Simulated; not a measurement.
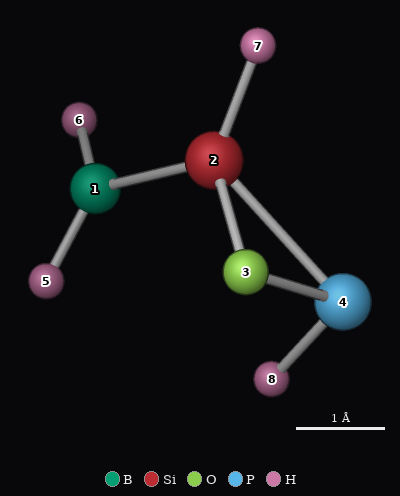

Fig. 1: The structure as given in the input (ball-and-stick view, seen at a tilt; atoms are numbered from 1 in the order of the input). Bond lengths as drawn: B–H 1.19 Å, B–Si 1.95 Å, H–P 1.44 Å, H–Si 1.48 Å, O–P 1.70 Å, O–Si 1.69 Å and P–Si 2.19 Å.

Run report: BSiPH4O, molecular dynamics

The run: molecular dynamics of BSiPH4O. Method and program: RKS r2SCAN-d4/def2-SVP.

The geometry comes from this level: PBE0-D4/def2-TZVP. Figures and captions count atoms from 1; the log counts them from 0 in places.

### The program's output
```
Functional definition: r2SCAN
  name "r2SCAN"
  cite "Furness, Kaplan, Ning, Perdew & Sun, J. Phys. Chem. Lett. 11, 8208 (2020) doi:10.1021/acs.jpclett.0c02405"
  cite "Furness, Kaplan, Ning, Perdew & Sun, J. Phys. Chem. Lett. 11, 9248 (2020) doi:10.1021/acs.jpclett.0c03077"
  parent r2scan
  parameter k0 = 0.174
  parameter k1 = 0.065
  parameter a1 = 4.9479
  exchange = r2scan_x(k0 = k0, k1 = k1, a1 = a1)
  correlation = r2scan_c
932 factors; their error is unknown
mean field evaluation 1: about -19937.4260 eV, gradient 5.0e1 eV
mean field evaluation 2: about -19909.1475 eV, gradient 1.2e2 eV
mean field evaluation 4: about -19942.4248 eV, gradient 1.5e1 eV
mean field evaluation 8: about -19943.2921 eV, gradient 2.7e-1 eV
mean field evaluation 16: about -19943.2458 eV, gradient 6.0e-5 eV
mean field -19943.24582523 eV, -732.9007660597 hartree, gradient 9.1e-6 eV, S^2 0.000000; 0 other end points of the search recorded, 0 dependent functions left out
the calculation of the forces begins
reference -19943.24583461 eV, -732.9007664045 hartree; 23, 23 occupied and 61, 61 virtual orbitals, 932 factors
md step     0: t =     0.00 fs  T =   300.0 K  F+E_penalty+E_count = -19943.28874742 eV  E_kin = 0.232668 eV  conserved = -19943.05607942 eV  (28 SCF iters)
these checks for a lower state are left out or cut short: starts, cluster_reference, orbital_swaps, neighbouring_geometries, increment
932 factors; their error is unknown
mean field -19943.24448917 eV, -732.9007169603 hartree, gradient 2.6e-5 eV, S^2 0.000000; 0 other end points of the search recorded, 0 dependent functions left out
the calculation of the forces begins
reference -19943.24449857 eV, -732.9007173058 hartree; 23, 23 occupied and 61, 61 virtual orbitals, 932 factors
md step     1: t =     1.00 fs  T =   297.9 K  F+E_penalty+E_count = -19943.28740512 eV  E_kin = 0.231068 eV  conserved = -19943.05633693 eV  (30 SCF iters, 3 dispersion substeps)
[... from here on the SCF iterations and repeated set-up lines of each step are left out, up to the last step ...]
md step     2: t =     2.00 fs  T =   275.1 K  F+E_penalty+E_count = -19943.26930342 eV  E_kin = 0.213351 eV  conserved = -19943.05595297 eV  (30 SCF iters, 3 dispersion substeps)
md step     3: t =     3.00 fs  T =   238.8 K  F+E_penalty+E_count = -19943.24040464 eV  E_kin = 0.185167 eV  conserved = -19943.05524222 eV  (30 SCF iters, 3 dispersion substeps)
md step     4: t =     4.00 fs  T =   202.6 K  F+E_penalty+E_count = -19943.21176075 eV  E_kin = 0.157102 eV  conserved = -19943.05467425 eV  (31 SCF iters, 3 dispersion substeps)
md step     5: t =     5.00 fs  T =   177.6 K  F+E_penalty+E_count = -19943.19224519 eV  E_kin = 0.137713 eV  conserved = -19943.05456596 eV  (31 SCF iters, 3 dispersion substeps)
md step     6: t =     6.00 fs  T =   165.9 K  F+E_penalty+E_count = -19943.18356138 eV  E_kin = 0.128685 eV  conserved = -19943.05493697 eV  (31 SCF iters, 3 dispersion substeps)
md step     7: t =     7.00 fs  T =   160.7 K  F+E_penalty+E_count = -19943.17998900 eV  E_kin = 0.124596 eV  conserved = -19943.05549136 eV  (31 SCF iters, 3 dispersion substeps)
md step     8: t =     8.00 fs  T =   151.5 K  F+E_penalty+E_count = -19943.17309310 eV  E_kin = 0.117483 eV  conserved = -19943.05575578 eV  (31 SCF iters, 3 dispersion substeps)
md step     9: t =     9.00 fs  T =   133.8 K  F+E_penalty+E_count = -19943.15899475 eV  E_kin = 0.103765 eV  conserved = -19943.05542934 eV  (31 SCF iters, 3 dispersion substeps)
md step    10: t =    10.00 fs  T =   113.7 K  F+E_penalty+E_count = -19943.14269082 eV  E_kin = 0.088189 eV  conserved = -19943.05475832 eV  (31 SCF iters, 3 dispersion substeps)
md step    11: t =    11.00 fs  T =   103.2 K  F+E_penalty+E_count = -19943.13415767 eV  E_kin = 0.080075 eV  conserved = -19943.05440038 eV  (31 SCF iters, 3 dispersion substeps)
md step    12: t =    12.00 fs  T =   108.8 K  F+E_penalty+E_count = -19943.13871453 eV  E_kin = 0.084401 eV  conserved = -19943.05470120 eV  (31 SCF iters, 3 dispersion substeps)
md step    13: t =    13.00 fs  T =   125.2 K  F+E_penalty+E_count = -19943.15194783 eV  E_kin = 0.097101 eV  conserved = -19943.05532411 eV  (31 SCF iters, 3 dispersion substeps)
md step    14: t =    14.00 fs  T =   141.0 K  F+E_penalty+E_count = -19943.16446331 eV  E_kin = 0.109344 eV  conserved = -19943.05571092 eV  (31 SCF iters, 3 dispersion substeps)
md step    15: t =    15.00 fs  T =   148.6 K  F+E_penalty+E_count = -19943.17017141 eV  E_kin = 0.115261 eV  conserved = -19943.05563716 eV  (31 SCF iters, 3 dispersion substeps)
md step    16: t =    16.00 fs  T =   149.0 K  F+E_penalty+E_count = -19943.16994153 eV  E_kin = 0.115548 eV  conserved = -19943.05527171 eV  (31 SCF iters, 3 dispersion substeps)
md step    17: t =    17.00 fs  T =   148.7 K  F+E_penalty+E_count = -19943.16922257 eV  E_kin = 0.115321 eV  conserved = -19943.05494334 eV  (31 SCF iters, 3 dispersion substeps)
md step    18: t =    18.00 fs  T =   153.8 K  F+E_penalty+E_count = -19943.17300258 eV  E_kin = 0.119316 eV  conserved = -19943.05490652 eV  (29 SCF iters, 3 dispersion substeps)
md step    19: t =    19.00 fs  T =   165.1 K  F+E_penalty+E_count = -19943.18182809 eV  E_kin = 0.128051 eV  conserved = -19943.05519745 eV  (31 SCF iters, 3 dispersion substeps)
md step    20: t =    20.00 fs  T =   177.1 K  F+E_penalty+E_count = -19943.19127719 eV  E_kin = 0.137336 eV  conserved = -19943.05558903 eV  (31 SCF iters, 3 dispersion substeps)
md step    21: t =    21.00 fs  T =   182.8 K  F+E_penalty+E_count = -19943.19555241 eV  E_kin = 0.141743 eV  conserved = -19943.05570714 eV  (31 SCF iters, 3 dispersion substeps)
md step    22: t =    22.00 fs  T =   180.3 K  F+E_penalty+E_count = -19943.19306545 eV  E_kin = 0.139850 eV  conserved = -19943.05537848 eV  (31 SCF iters, 3 dispersion substeps)
md step    23: t =    23.00 fs  T =   175.7 K  F+E_penalty+E_count = -19943.18874800 eV  E_kin = 0.136260 eV  conserved = -19943.05492175 eV  (31 SCF iters, 3 dispersion substeps)
md step    24: t =    24.00 fs  T =   176.8 K  F+E_penalty+E_count = -19943.18923559 eV  E_kin = 0.137091 eV  conserved = -19943.05485826 eV  (31 SCF iters, 3 dispersion substeps)
md step    25: t =    25.00 fs  T =   184.6 K  F+E_penalty+E_count = -19943.19536725 eV  E_kin = 0.143130 eV  conserved = -19943.05525072 eV  (31 SCF iters, 3 dispersion substeps)
md step    26: t =    26.00 fs  T =   192.1 K  F+E_penalty+E_count = -19943.20126485 eV  E_kin = 0.148973 eV  conserved = -19943.05562919 eV  (31 SCF iters, 3 dispersion substeps)
md step    27: t =    27.00 fs  T =   192.3 K  F+E_penalty+E_count = -19943.20106506 eV  E_kin = 0.149140 eV  conserved = -19943.05560504 eV  (31 SCF iters, 3 dispersion substeps)
md step    28: t =    28.00 fs  T =   185.1 K  F+E_penalty+E_count = -19943.19479373 eV  E_kin = 0.143573 eV  conserved = -19943.05524825 eV  (31 SCF iters, 3 dispersion substeps)
md step    29: t =    29.00 fs  T =   176.8 K  F+E_penalty+E_count = -19943.18764712 eV  E_kin = 0.137130 eV  conserved = -19943.05489006 eV  (31 SCF iters, 3 dispersion substeps)
these checks for a lower state are left out or cut short: starts, cluster_reference, orbital_swaps, neighbouring_geometries, increment
932 factors; their error is unknown
mean field -19943.14226746 eV, -732.8969603817 hartree, gradient 1.2e-5 eV, S^2 0.000000; 0 other end points of the search recorded, 0 dependent functions left out
the calculation of the forces begins
reference -19943.14227689 eV, -732.8969607282 hartree; 23, 23 occupied and 61, 61 virtual orbitals, 932 factors
932 factors; their error is unknown
mean field evaluation 256: about -19943.1879 eV, gradient 8.3e-2 eV
mean field -19943.14226746 eV, -732.8969603817 hartree, gradient 1.2e-5 eV, S^2 0.000000; 1 other end points of the search recorded, 0 dependent functions left out
the calculation of the forces begins
reference -19943.14227689 eV, -732.8969607282 hartree; 23, 23 occupied and 61, 61 virtual orbitals, 932 factors
md step    30: t =    30.00 fs  T =   174.1 K  F+E_penalty+E_count = -19943.18509162 eV  E_kin = 0.135016 eV  conserved = -19943.05479442 eV  (29 SCF iters, 3 dispersion substeps)
```

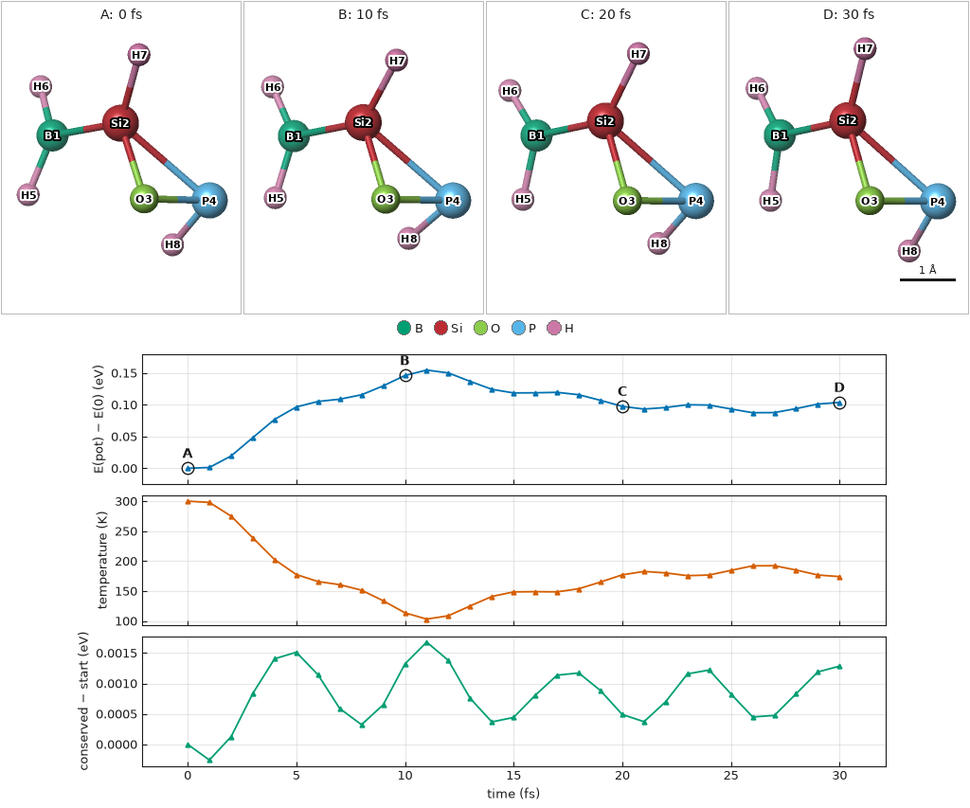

Fig. 2: Frames of the molecular dynamics (ball-and-stick, seen at a tilt) above the curves, on which the letters mark them. The trajectory kept here has 31 frames over 30 fs. The temperature starts at 300 K, ranges from 103 to 300 K and averages 173 K over the second half. The potential energy ends 0.104 eV above its first value. The conserved quantity stays within 0.0019 eV. After an unweighted best fit of the last frame on the first, the root-mean-square displacement is 0.14 Å, and H5 has moved furthest (0.22 Å).

```
Total energy: -19943.18510105 eV, -732.8985344872 hartree
Atom 0 at    -0.629832     1.202363    -0.282166 Å, force    -1.102731     0.116428    -0.172812 eV/Å
Atom 1 at     0.928959     0.073593    -0.193112 Å, force    -0.250302    -0.302282     0.516473 eV/Å
Atom 2 at     1.007683    -0.896959     1.257681 Å, force    -0.088901     0.128994    -0.796906 eV/Å
Atom 3 at     0.140070    -1.990771     0.214061 Å, force     0.702625    -0.000476    -0.091005 eV/Å
Atom 4 at    -1.469633     0.927398     0.579334 Å, force     0.397065     0.357801    -0.298414 eV/Å
Atom 5 at    -0.948060     1.952798    -1.214996 Å, force     0.290782    -0.399918     0.551175 eV/Å
Atom 6 at     2.143356     0.242700    -1.031134 Å, force     0.205433    -0.270222     0.188763 eV/Å
Atom 7 at    -1.221257    -1.791475     0.616983 Å, force    -0.153970     0.369675     0.102725 eV/Å
Dipole moment:    -0.055913     0.099258    -0.227378 e Å
```

### Trajectory as extended XYZ (Å, eV, eV/Å), 12 of the 31 frames kept, from step=0 to step=30
```
8
Properties=species:S:1:pos:R:3:forces:R:3 step=0 time_fs=0.0 energy=-19943.28875 temperature=300.0
B    -0.6571    1.2011   -0.3008    0.2321  -0.1665  -0.0078
Si    0.9075    0.0521   -0.1593    0.0280   0.8252  -0.5511
O     1.0309   -0.9150    1.2175    0.3886  -0.0091   0.9883
P     0.1521   -1.9695    0.2098   -0.2631  -0.7997  -0.4099
H    -1.4345    1.2195    0.6045   -0.1989   0.0013   0.2344
H    -0.9082    1.7772   -1.3164   -0.0584   0.1618  -0.2476
H     2.1801    0.1700   -0.9057    0.0986  -0.0354  -0.0838
H    -1.1787   -1.5926    0.5947   -0.2270   0.0225   0.0776
8
Properties=species:S:1:pos:R:3:forces:R:3 step=3 time_fs=3.0 energy=-19943.24041 temperature=238.8
B    -0.6775    1.2056   -0.3031    0.1522   0.2174  -0.1633
Si    0.9119    0.0492   -0.1563    0.3754   0.9634  -1.1271
O     1.0293   -0.9085    1.2153    0.4037  -0.1821   1.2021
P     0.1545   -1.9724    0.2089   -0.6964  -0.5295  -0.2154
H    -1.4467    1.1860    0.6498    0.1881   0.0328  -0.4115
H    -0.8939    1.8628   -1.3277   -0.0082  -0.3931   0.5759
H     2.2172    0.0608   -0.9223   -0.4257   0.1417   0.1676
H    -1.1733   -1.5141    0.5822    0.0109  -0.2507  -0.0284
8
Properties=species:S:1:pos:R:3:forces:R:3 step=5 time_fs=5.0 energy=-19943.19224 temperature=177.6
B    -0.6904    1.2093   -0.3053    0.3661   0.2020  -0.0438
Si    0.9155    0.0489   -0.1562    0.3628   0.9149  -1.2296
O     1.0295   -0.9047    1.2174    0.3463  -0.2684   1.1658
P     0.1551   -1.9753    0.2079   -0.8711  -0.2823  -0.0616
H    -1.4483    1.1650    0.6643    0.2380   0.0571  -0.5596
H    -0.8852    1.9045   -1.3127   -0.0690  -0.4834   0.6176
H     2.2247   -0.0061   -0.9268   -0.5145   0.2715   0.1913
H    -1.1707   -1.4722    0.5731    0.1413  -0.4115  -0.0801
8
Properties=species:S:1:pos:R:3:forces:R:3 step=8 time_fs=8.0 energy=-19943.17309 temperature=151.5
B    -0.7067    1.2159   -0.3085    1.1286  -0.3219   0.3021
Si    0.9216    0.0508   -0.1590   -0.1193   0.7208  -0.8977
O     1.0313   -0.9002    1.2256    0.1677  -0.3213   0.8554
P     0.1540   -1.9802    0.2063   -0.7115   0.0116   0.0988
H    -1.4367    1.1375    0.6495   -0.1104   0.0312  -0.1511
H    -0.8785    1.9361   -1.2522   -0.2431  -0.0371  -0.1165
H     2.2019   -0.0860   -0.9218   -0.1613   0.3943  -0.0425
H    -1.1574   -1.4395    0.5541    0.0492  -0.4776  -0.0484
8
Properties=species:S:1:pos:R:3:forces:R:3 step=11 time_fs=11.0 energy=-19943.13416 temperature=103.2
B    -0.7140    1.2199   -0.3096    1.6342  -0.6677   0.3547
Si    0.9274    0.0548   -0.1645   -0.7356   0.4425  -0.2685
O     1.0339   -0.8974    1.2384   -0.0766  -0.2831   0.3282
P     0.1511   -1.9850    0.2049   -0.1583   0.1552   0.1617
H    -1.4347    1.1121    0.6225   -0.4450  -0.0512   0.3433
H    -0.8920    1.9644   -1.2006   -0.2926   0.3288  -0.6442
H     2.1667   -0.1328   -0.9212    0.3734   0.4046  -0.3623
H    -1.1417   -1.4464    0.5315   -0.2995  -0.3291   0.0871
8
Properties=species:S:1:pos:R:3:forces:R:3 step=14 time_fs=14.0 energy=-19943.16446 temperature=141.0
B    -0.7091    1.2193   -0.3080    0.9647  -0.0960   0.0684
Si    0.9310    0.0602   -0.1709   -0.7038   0.0412   0.0802
O     1.0361   -0.8962    1.2530   -0.3169  -0.1968  -0.2741
P     0.1476   -1.9895    0.2040    0.2521   0.3129   0.2316
H    -1.4658    1.0831    0.6186   -0.0623  -0.0293  -0.0052
H    -0.9285    2.0137   -1.1956   -0.0319  -0.2678   0.0032
H     2.1593   -0.1447   -0.9490    0.3114   0.4179  -0.2817
H    -1.1502   -1.4817    0.5162   -0.4134  -0.1821   0.1777
8
Properties=species:S:1:pos:R:3:forces:R:3 step=16 time_fs=16.0 energy=-19943.16994 temperature=149.0
B    -0.7010    1.2180   -0.3065    0.2974   0.2305   0.0417
Si    0.9322    0.0640   -0.1751   -0.3714  -0.2442   0.1038
O     1.0367   -0.8959    1.2621   -0.4424  -0.1358  -0.6441
P     0.1456   -1.9920    0.2038    0.2357   0.4809   0.3214
H    -1.4922    1.0622    0.6185    0.3194   0.0265  -0.3414
H    -0.9560    2.0379   -1.1966    0.1712  -0.6252   0.3723
H     2.1699   -0.1327   -0.9817   -0.0269   0.4335  -0.0118
H    -1.1750   -1.5148    0.5140   -0.1829  -0.1661   0.1582
8
Properties=species:S:1:pos:R:3:forces:R:3 step=19 time_fs=19.0 energy=-19943.18183 temperature=165.1
B    -0.6872    1.2176   -0.3037   -0.0868   0.0947   0.1918
Si    0.9331    0.0689   -0.1812   -0.0485  -0.5140   0.1441
O     1.0356   -0.8962    1.2727   -0.5504  -0.0548  -1.0665
P     0.1431   -1.9946    0.2042    0.0573   0.6653   0.4380
H    -1.5076    1.0328    0.5940    0.4378   0.0405  -0.2874
H    -0.9842    2.0306   -1.1729    0.2703  -0.4564   0.1800
H     2.1808   -0.0841   -1.0287   -0.3664   0.3651   0.3196
H    -1.2211   -1.5765    0.5212    0.2867  -0.1405   0.0803
8
Properties=species:S:1:pos:R:3:forces:R:3 step=22 time_fs=22.0 energy=-19943.19306 temperature=180.3
B    -0.6736    1.2177   -0.2995    0.3672  -0.5065   0.3302
Si    0.9338    0.0723   -0.1867   -0.2451  -0.5509   0.3992
O     1.0315   -0.8967    1.2776   -0.5532   0.0157  -1.2798
P     0.1408   -1.9953    0.2058    0.1530   0.6189   0.4096
H    -1.4895    1.0059    0.5488   -0.0438  -0.0614   0.3559
H    -0.9910    1.9883   -1.1379    0.1018   0.2902  -0.5853
H     2.1636   -0.0046   -1.0505   -0.1843   0.1818   0.3093
H    -1.2450   -1.6496    0.5358    0.4044   0.0122   0.0610
8
Properties=species:S:1:pos:R:3:forces:R:3 step=25 time_fs=25.0 energy=-19943.19537 temperature=184.6
B    -0.6573    1.2141   -0.2929    0.2898  -0.4485   0.0301
Si    0.9336    0.0740   -0.1910   -0.6738  -0.5028   0.7671
O     1.0244   -0.8972    1.2756   -0.4554   0.0766  -1.2722
P     0.1391   -1.9944    0.2085    0.5851   0.3932   0.2112
H    -1.4735    0.9745    0.5313   -0.2667  -0.0454   0.5817
H    -0.9877    1.9653   -1.1471    0.1235   0.3018  -0.5010
H     2.1328    0.0908   -1.0474    0.3163  -0.0100   0.0540
H    -1.2371   -1.7213    0.5563    0.0812   0.2351   0.1292
8
Properties=species:S:1:pos:R:3:forces:R:3 step=27 time_fs=27.0 energy=-19943.20107 temperature=192.3
B    -0.6450    1.2096   -0.2881   -0.3898  -0.0953  -0.1879
Si    0.9324    0.0743   -0.1927   -0.7271  -0.4667   0.8426
O     1.0183   -0.8973    1.2705   -0.3378   0.1072  -1.1486
P     0.1387   -1.9931    0.2107    0.8375   0.2194   0.0468
H    -1.4743    0.9512    0.5463    0.0299   0.1260   0.2136
H    -0.9799    1.9650   -1.1783    0.2739  -0.1256   0.0816
H     2.1242    0.1551   -1.0411    0.4832  -0.1094  -0.0209
H    -1.2259   -1.7593    0.5758   -0.1698   0.3445   0.1729
8
Properties=species:S:1:pos:R:3:forces:R:3 step=30 time_fs=30.0 energy=-19943.18509 temperature=174.1
B    -0.6298    1.2024   -0.2822   -1.1027   0.1164  -0.1728
Si    0.9290    0.0736   -0.1931   -0.2503  -0.3023   0.5165
O     1.0077   -0.8970    1.2577   -0.0889   0.1290  -0.7969
P     0.1401   -1.9908    0.2141    0.7026  -0.0005  -0.0910
H    -1.4696    0.9274    0.5793    0.3971   0.3578  -0.2984
H    -0.9481    1.9528   -1.2150    0.2908  -0.3999   0.5512
H     2.1434    0.2427   -1.0311    0.2054  -0.2702   0.1888
H    -1.2213   -1.7915    0.6170   -0.1540   0.3697   0.1027
```

This output came from the following input.

### Input
```yaml
crystal:
  periodic: [false, false, false]
  atoms:
    - {symbol: B, position_ang: [-0.657061, 1.201100, -0.300797]}
    - {symbol: Si, position_ang: [0.907459, 0.052120, -0.159327]}
    - {symbol: O, position_ang: [1.030862, -0.914972, 1.217456]}
    - {symbol: P, position_ang: [0.152072, -1.969453, 0.209833]}
    - {symbol: H, position_ang: [-1.434486, 1.219544, 0.604505]}
    - {symbol: H, position_ang: [-0.908176, 1.777201, -1.316425]}
    - {symbol: H, position_ang: [2.180128, 0.169955, -0.905703]}
    - {symbol: H, position_ang: [-1.178696, -1.592594, 0.594658]}
basis:
  gaussian: {orbitals: def2-SVP}
hamiltonian: {xc: {name: r2SCAN}, dispersion: d4}
md: {timestep: 1 fs, n_steps: 30, ensemble: nvt_nose_hoover, temperature: 300, initial_velocities: maxwell_boltzmann, seed: 243}
```

Launched with:
```bash
dft run in.yaml --threads 2 --pin off --events-out ev --progress --plain --max-ram 4352MiB
```

### Key numbers

| quantity | value |
| --- | --- |
| outcome | finished |
| mean temperature over the second half | 173 K |
| trajectory | 30 steps, 30 fs |
| ensemble | nvt_nose_hoover |
| temperature in the input | 300 K |
| time step | 1 fs |
| potential energy (last step) | −19943.1851 eV |
| mean-field energy (last step) | −19943.1423 eV |
| dispersion energy (last step) | −0.0428 eV |
| SCF solution under orbital rotations (last step) | stable |
| largest force (length of the vector) (last step) | 1.122 eV/Å |
| dipole moment (last step) | 1.22 D |
| hardware | 2 threads of Arm Neoverse V2, 23 GiB of memory available, shared host |
| wall time | 61 s (CPU time 2 min) |
| peak memory | 0.14 GiB |

### Notes

So short a trajectory is not equilibrated. The temperature stays far from the 300 K of the thermostat over the second half: the run isn't equilibrated.
